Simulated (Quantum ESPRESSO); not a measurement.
# X-ray absorption near the B K edge of YRh₃B

YRh₃B (space group Pm3̄m, No. 221); a = 4.164 Å. The absorbing B atom has six Rh at 2.08 Å as nearest neighbours. Quantum ESPRESSO's XSpectra gave the spectrum, with LDA and dipole transitions into the empty bands. One of the 10 atoms of the repeated cell carries a core hole, and the excited electron sits in the lowest empty state. Each line is drawn as a Lorentzian of 0.4 eV half width that widens to 1.75 eV at 25 eV.

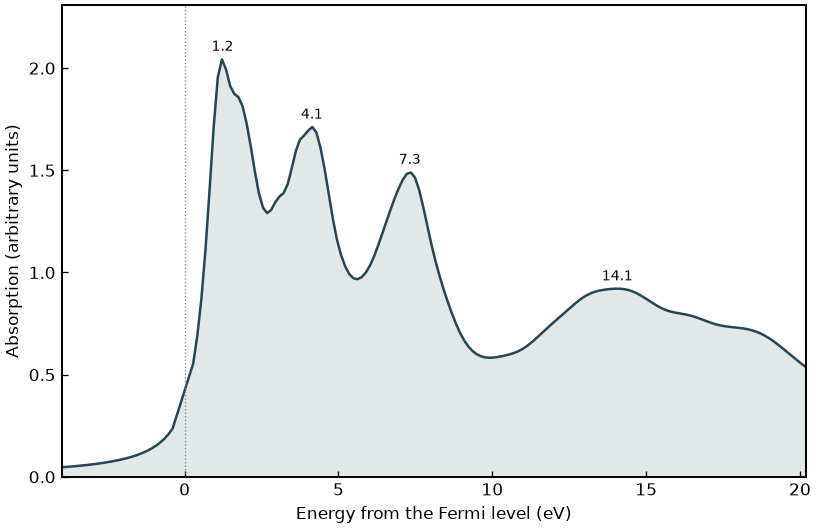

**Where does the second highest maximum lie, and how high is it beside the highest?** At 4.1 eV, with 84 % of the height.

**At what energy does the absorption peak in the range shown?** 1.2 eV above the Fermi level.

**Count the maxima from 0 to 20 eV.** Four: at 1.2, 4.1, 7.3 and 14.1 eV.

With holes 5.9 Å apart the shape may not be converged with the size of the cell. Part of the fall towards the end of the range may be lost weight, since the method's partial waves grow incomplete there.

Unless a measurement is named, the values are calculated.

What the underlying runs cost (LDA, YBRh3, cutoff 57 Ry), all on 4 MPI ranks of Intel Xeon Platinum 8375C at 2.90GHz (Ice Lake), shared host:

| program | run | atoms | k-mesh | core hole | wall time |
| --- | --- | --- | --- | --- | --- |
| Quantum ESPRESSO's pw.x | SCF | 5 | 7×7×7 | – | 13 s |
| Quantum ESPRESSO's pw.x | SCF | 10 | 6×6×6 | XCH | 46 s |
| Quantum ESPRESSO's xspectra.x | absorption spectrum | 10 | 7×7×7 | XCH | 6 min |

Each time is that of one step. Some steps read the files of earlier runs, which need not all be listed here.

[This study's Quantum ESPRESSO runs used version 7.5.]
